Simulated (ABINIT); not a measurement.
# RbCl (Fm-3m): Bethe-Salpeter spectra with ABINIT, part 3 of 3

Wanted: excitons and ε₂ of RbCl (Fm-3m), with cost.

ABINIT 10.8.3; PBE and many-body steps on it, plane waves. Known limits of the many-body steps: not at the basis limit; no spin-orbit coupling; bindings not settled in the k mesh.

So far. Step 12 (Empty states on the mesh, 8×8×8 mesh, 22 bands): On this mesh the gap is 5.031 eV.

**14. Window without empty bands**

Level of this step: Bethe-Salpeter equation on PBE with a scissors shift, plane waves, norm-conserving pseudopotentials (ABINIT).

File run.abi:

```
acell 3*1.0 Angstrom
rprim 
  -0.000000000000 3.289500000000 3.289500000000
  3.289500000000 -0.000000000000 3.289500000000
  3.289500000000 3.289500000000 -0.000000000000
ntypat 2
znucl 37 17
natom 2
typat 1 2
xred 
  0.000000000000 0.000000000000 0.000000000000
  0.500000000000 0.500000000000 0.500000000000
pp_dirpath "pseudos"
pseudos "Rb.upf, Cl.upf"
ecut 25
ngkpt 4 4 4
nshiftk 1
shiftk 0 0 0
kptopt 1
chksymbreak 0
istwfk *1
occopt 1
irdwfk 1
optdriver 99
bs_calctype 1
mbpt_sciss 2.895 eV
bs_loband 6
nband 8
bs_exchange_term 1
bs_coulomb_term 11
bs_coupling 0
bs_algorithm 1
bs_freq_mesh 0 11 0.1 eV
zcut 0.15 eV
ecuteps 4
ecutwfn 12.5
inclvkb 2
irdscr 1
indata_prefix "in"
outdata_prefix "out"
tmpdata_prefix "tmp"
```

Run with:

```sh
$ OMP_NUM_THREADS=1 mpirun -n 4 abinit run.abi > log
```

Numbers of over 12 decimals in the logs are rounded to 6 here.

The log of the run:

```text
.Version 10.8.3 of ABINIT. v10.8.2 released Aug 2026.

 Symmetries : space group Fm -3 m (#225); Bravais cF (face-center cubic)
================================================================================
 Values of the parameters that define the memory need of the present run
     intxc =       0    ionmov =       0      iscf =       7    lmnmax =       6
     lnmax =       6     mgfft =      30  mpssoang =       3    mqgrid =    3001
     natom =       2  nloc_mem =       1    nspden =       1   nspinor =       1
    nsppol =       1      nsym =      48    n1xccc =    2501    ntypat =       2
    occopt =       1   xclevel =       2
-    mband =           8        mffmem =           1         mkmem =           2
       mpw =        1036          nfft =       27000          nkpt =           8
================================================================================
  Rough estimation (10% accuracy) of disk space for files :
================================================================================

--------------------------------------------------------------------------------
------------- Echo of variables that govern the present computation ------------
--------------------------------------------------------------------------------
 -outvars: echo values of preprocessed input variables --------
            acell      1.8897261259E+00  1.8897261259E+00  1.8897261259E+00 Bohr

     bs_algorithm           1
     bs_freq_mesh      0.00000000E+00  4.04242544E-01  3.67493222E-03 Hartree
        bs_loband           6
      chksymbreak           0
             ecut      1.25000000E+01 Hartree
          ecuteps      4.00000000E+00 Hartree
          ecutwfn      1.25000000E+01 Hartree
-          fftalg         312
           irdscr           1
[...]
pspatm : epsatm=   34.45470878
         --- l  ekb(1:nproj) -->
[...]
pspatm: atomic psp has been read  and splines computed

- Cl Generated using ONCVPSP code by D. R. Hamann
- 17.00000   7.00000  171031                  znucl, zion, pspdat
12 -101130 2 -1 1028                          pspcod,pspxc,lmax,lloc,mmax
     nproj     2     2     2
  pspatm : epsatm=    9.12776517
         --- l  ekb(1:nproj) -->
[...]
1    3.821713    1.107519
             2   -2.938609   -0.805455
 pspatm: atomic psp has been read  and splines computed

   6.97319583E+02                                ecore*ucvol(ha*bohr**3)
--------------------------------------------------------------------------------

 ==== K-mesh for the wavefunctions ====
 Number of points in the irreducible wedge :     8
 Reduced coordinates and weights :

     1)     0.00000000E+00  0.00000000E+00  0.00000000E+00       0.01563
     2)     2.50000000E-01  0.00000000E+00  0.00000000E+00       0.12500
     3)     5.00000000E-01  0.00000000E+00  0.00000000E+00       0.06250
[...]
Together with 48 symmetry operations and time-reversal symmetry
 yields    64 points in the full Brillouin Zone.

 ==== Q-mesh for the screening function ====
 Number of points in the irreducible wedge :     8
 Reduced coordinates and weights :

[...]
7)     5.00000000E-01  5.00000000E-01  0.00000000E+00       0.04688
     8)    -2.50000000E-01  5.00000000E-01  2.50000000E-01       0.09375

 Together with 48 symmetry operations and time-reversal symmetry
 yields    64 points in the full Brillouin Zone.

--- !ERROR
message: |
    BSp%nbnds cannot be smaller than homo
    while BSp%nbnds = 8 and Dtset%nelect =    16.00

--- !ERROR
message: |
    BSp%nbnds cannot be smaller than homo
    while BSp%nbnds = 8 and Dtset%nelect =    16.00

--- from the log ---
BSp%nbnds cannot be smaller than homo
#9  0xffffffffffffffff in ???
#6  0x510ed3cc6573 in __libc_start_call_main
#7  0x510ed3cc6657 in __libc_start_main_impl
#8  0xafb6217a206f in ???
#9  0xffffffffffffffff in ???
    while BSp%nbnds = 8 and Dtset%nelect =    16.00
```

Wall time 2 s (4 MPI ranks of Arm Neoverse V1, shared host); peak memory 0.06 GiB.

The run stopped with an error after 2 s.

The program's words: BSp%nbnds cannot be smaller than homo #6  0x510ed3cc6573 in __libc_start_call_main #7  0x510ed3cc6657 in __libc_start_main_impl while BSp%nbnds = 8 and Dtset%nelect =    16.00

The fault put into this input: window without empty bands.

**15. The runs together**

Times are wall times on 4 MPI ranks of Arm Neoverse V1, shared host, good to a factor of about two.

```csv
run,mesh,transitions,broadening (eV),direct gap (eV),lowest state (eV),binding (eV),mesh cell's term (eV),tallest peak (eV),height,time
excitons,4×4×4,1152,0.15,7.898,6.647,1.251,1.127,7.60,3.97,48 s
triplet (no exchange term),4×4×4,768,0.15,7.898,6.591,1.307,1.127,-,-,23 s
beyond Tamm-Dancoff,4×4×4,768,0.15,7.898,6.650,1.248,1.127,7.60,3.75,58 s
model screening,4×4×4,1152,0.15,7.898,-,-,1.055,7.80,3.87,44 s
"denser, shifted k mesh (6×6×6)",6×6×6,3888,0.15,7.948,-,-,0.703,10.90,4.48,7.3 min
"denser, shifted k mesh (8×8×8)",8×8×8,6144,0.15,7.926,-,-,0.527,7.00,4.03,18 min
```

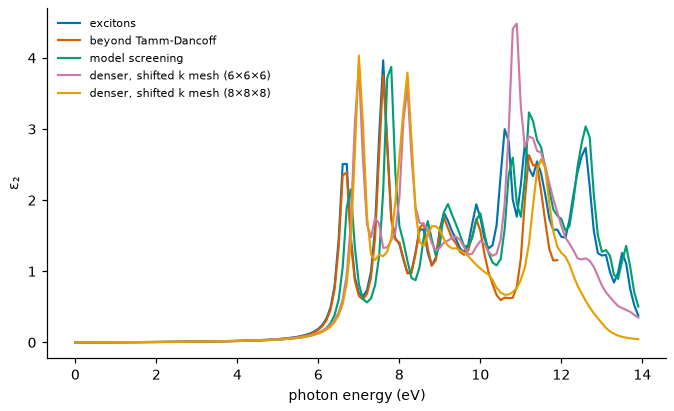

The spectra of the runs.

**16. Summary of results**

* excitons: lowest state 6.647 eV (not settled in the k mesh)
* triplet (no exchange term): lowest state 6.591 eV (not settled in the k mesh)
* beyond Tamm-Dancoff: lowest state 6.650 eV (not settled in the k mesh)
* model screening: tallest peak 7.8 eV
* denser, shifted k mesh (6×6×6): tallest peak 10.9 eV
* denser, shifted k mesh (8×8×8): tallest peak 7.0 eV

In words: On the 4×4×4 mesh the lowest exciton lies at 6.647 eV, 1.251 eV below the direct gap; one cell of the mesh carries a screened Coulomb term of 1.13 eV, so this binding is not shown settled. Triplet (no exchange term), against «excitons (4×4×4)»: the lowest state moves by −0.055 eV (keys changed: nband, bs_exchange_term and bs_freq_mesh). Triplets are dark. Beyond Tamm-Dancoff, against «excitons (4×4×4)»: the lowest state stays within 0.01 eV (keys changed: nband, bs_coupling and bs_freq_mesh). Model screening, against «excitons (4×4×4)»: the tallest peak goes from 7.60 eV to 7.80 eV (keys changed: bs_coulomb_term, bs_algorithm, irdscr, mdf_epsinf, irdden, bs_haydock_niter and bs_haydock_tol). Denser, shifted k mesh (6×6×6), against «model screening (4×4×4)»: the tallest peak goes from 7.80 eV to 10.90 eV (keys changed: ngkpt, shiftk, kptopt and ecuteps). Denser, shifted k mesh (8×8×8), against «denser, shifted k mesh (6×6×6)»: the tallest peak goes from 10.90 eV to 7.00 eV (keys changed: ngkpt, nband and the band window). For «beyond Tamm-Dancoff» the program prints the energy to 0.01 eV alone, so further digits and smaller shifts mean nothing. A rigid shift treats all transitions alike. In the G0W0 table the openings from the upper filled bands to the empty bands at the same k run from +2.90 to +3.47 eV (median +3.47), where the shift is +2.90 eV, so peaks stand off by such differences. Lines within a few meV of each other can be one level split by numerical noise, or distinct levels. Screening is static and electronic alone, and only transitions inside the band window count. The many-body steps are scalar-relativistic: spin-orbit coupling is not in them.

[Paths, hosts, dates, memory and timing lines, banners, echoed tables and standing remarks are left out of the program output.]

[Logs are printed without paths, hosts, clocks, repeated set-up lines and the standing remarks that a program may print on its own settings, such as how far it seeks lower states.]

[Runs of the session that timed out or met a known fault of the program may be left out.]

[Hosts, paths, dates, database ids (printed as entryN), source tags and the programs' standing remarks are cut or masked in the printed files.]

[G0W0 gaps are taken among the corrected bands and points alone; a level outside them can change the order at an edge.]

[Where the unnamed code stands beside ABINIT at settings called matched, ABINIT's density can come from a denser mesh and the files from another edition; pairs whose starting gaps differed by over 0.03 eV were left out, so agreement reads better than it is.]
